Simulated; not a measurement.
A point defect in TiO2. A set of calculations on one system.

Supercell: a = 7.14 Å, b = 7.14 Å, c = 10.92 Å, α = 71.54°, β = 71.54°, γ = 80.11°.

Method: DFT PBE, scalar-relativistic, plane waves, PAW.

Core electrons are frozen (PAW), so the maps are meaningful between the atoms, not at the nuclei.

Part 1: The defect

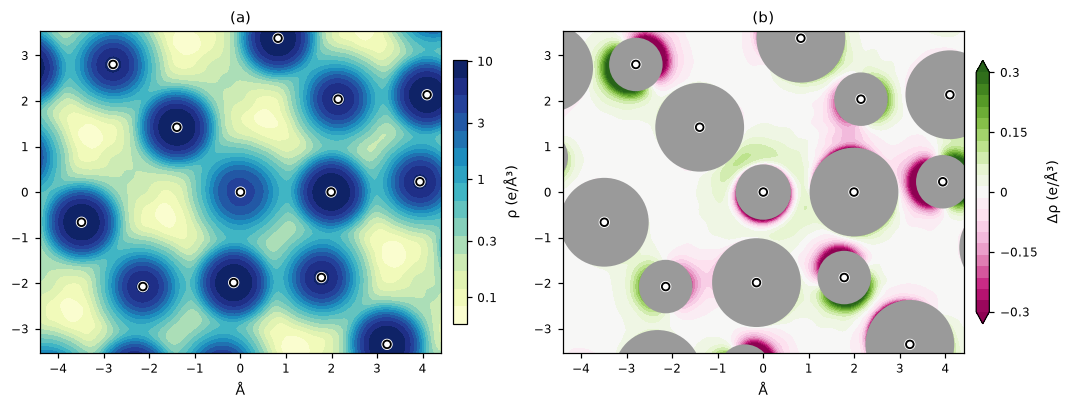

A point defect in TiO2, in a 48-site supercell (relaxed): (a) valence pseudo-density and (b) its difference from the perfect crystal, on a plane through the defect site (centre) and two of its neighbours; periodic copies of the defect may show near the edges. Circles mark nuclei; grey discs cover the cores in (b).

Host space group P4_2/mnm; k mesh 2×2×1, Gaussian smearing of 0.05 eV; spin-polarised. Periodic copies of the defect are only 7.1 Å apart, so its states may overlap. The defect started at one place with small seeded moments; other sites and spin states weren't tried.

Which defect is it: an oxygen vacancy, N on an oxygen site or interstitial Li?

N on an oxygen site: the site holds an atom whose density differs from that of its host twins. Counted by group (filled d shells left out), the cell holds 1 valence electron fewer than the perfect one.

Part 2: Spin

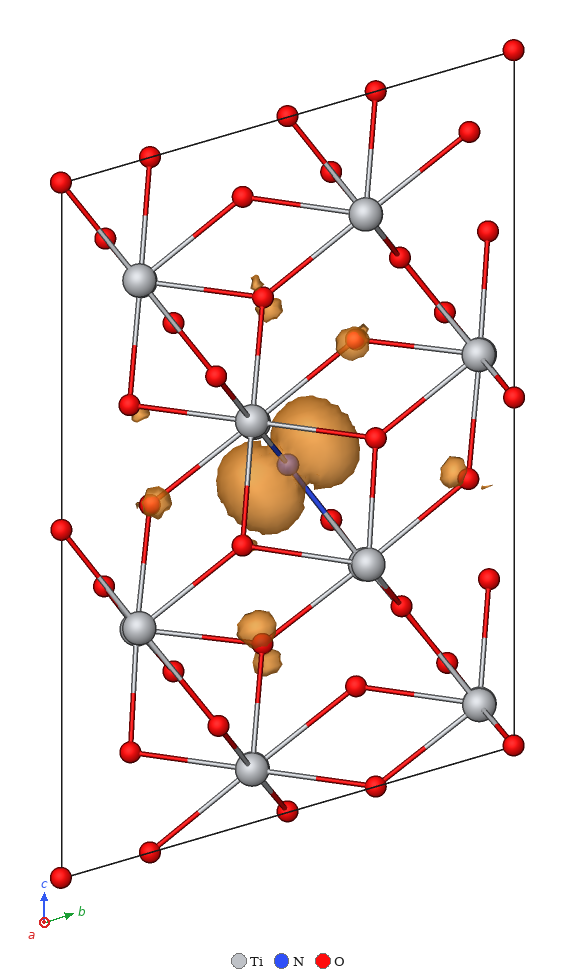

*N on an oxygen site in TiO2 (48-site supercell, relaxed). Spin density (up less down): orange surfaces at +0.06, none at −0.06 e/Å³, in the supercell (defect at the centre) seen along the a axis.*

What does the spin density show?

The supercell carries 1.0 μB.
- The unpaired spin is localised: about 95 % of it stands above the even share that like atoms far from the site hold, and about 65 % lies on the four atoms within 2.0 Å of the site, out of 48. The largest shares are on the N atom at the site (70 %).
- Shares are sums over atomic cells sized by the Bader volumes, so neighbours' cells catch the tails of the central atom's orbitals, and their own moments can be near zero or opposite.

Part 3: States near the Fermi level

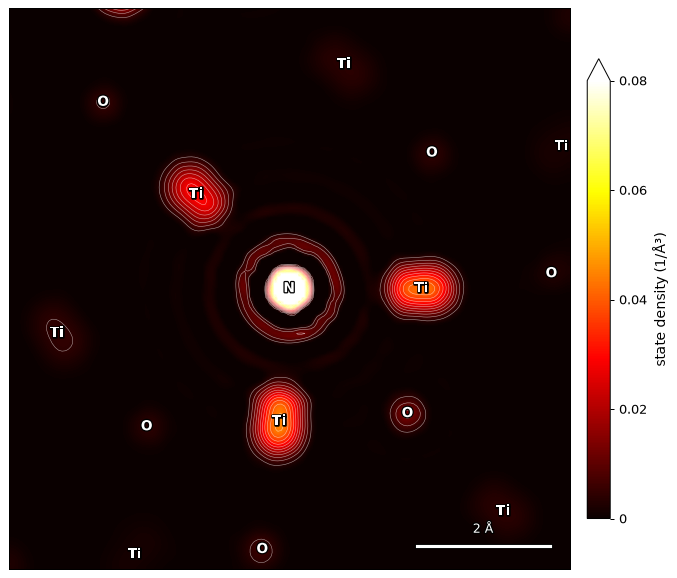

N on an oxygen site in TiO2 (48-site supercell, relaxed). Density of the Kohn–Sham states between +0.26 and +0.51 eV from the Fermi level (set midway between the highest filled and lowest empty level), scaled to one electron: a map on a plane through the defect site (centre) and two of its neighbours; periodic copies of the defect may show near the edges.

Is this a localised defect state, and where does it sit?

The state is localised: about 85 % of it stands above the even share that like atoms far from the site hold, and about 60 % lies on the four atoms within 2.0 Å of the site, out of 48. The largest shares are on the N atom at the site (50 %).
- Shares are sums over atomic cells sized by the Bader volumes.
- Projected on a minimal set of atomic orbitals, a measure other than the cells, its character is N 2p (45 %), O 2p (30 %) and Ti 3d (25 %).
- The window holds 1 spin-orbital, empty, all of one spin.
- The perfect supercell's gap on this k mesh is 1.9 eV (semilocal functionals narrow gaps, and a coarse mesh can miss the band edges).

Part 4: Changing the charge

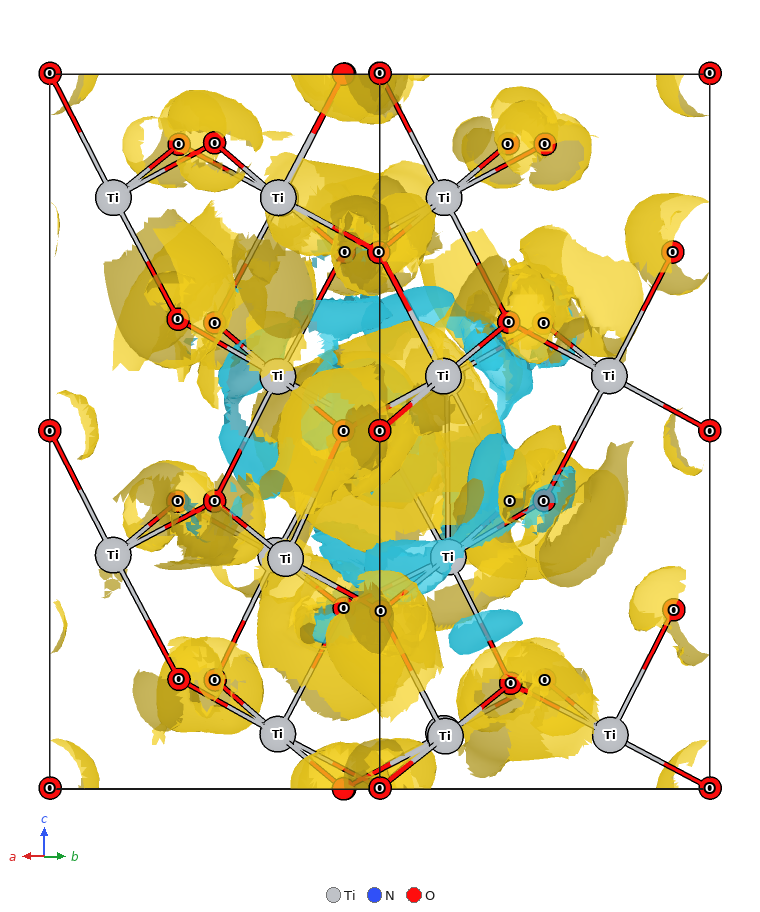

*N on an oxygen site in TiO2 (48-site supercell, charge −1 at the neutral defect's positions). Change of density from the neutral defect, for each electron added, positive where density is gained: yellow surfaces at +0.003 and cyan ones at −0.003 1/Å³, in the supercell (defect at the centre) seen along [110] (the regions close to the nuclei are left out). Cores are masked to 1.0 Å (Ti), 0.6 Å (N) and 0.6 Å (O).*

Host space group P4_2/mnm; k mesh 2×2×1, Gaussian smearing of 0.05 eV; spin-polarised; the charge is compensated by a uniform background, with no correction for the cell's size. Periodic copies of the defect are only 7.1 Å apart, so its states may overlap. The defect started at one place with small seeded moments; other sites and spin states weren't tried.

Where does the charge come from or go?

The map is the change of the whole density, so it holds the host's screening as well as the carrier: about 25 % of it stands above the even share that like atoms far from the site hold, and about 25 % lies on the four atoms within 2.0 Å of the site, out of 48. The largest shares are on the N atom at the site (15 %).
Shares are sums over atomic cells sized by the Bader volumes.
The moment goes from 1.0 to 0.0 μB.
The moment changes by about one μB, so the electron added is of one spin; this alone doesn't say whether it belongs to the defect or to a host band.

Run times: 3.4 min (neutral defect), 8.7 s (perfect supercell), 48 s (state densities) and 3.5 min (charged defect), on 4 threads of Intel(R) Xeon(R) Platinum 8259CL CPU @ 2.50GHz (Skylake/Cascade Lake), on a shared host.
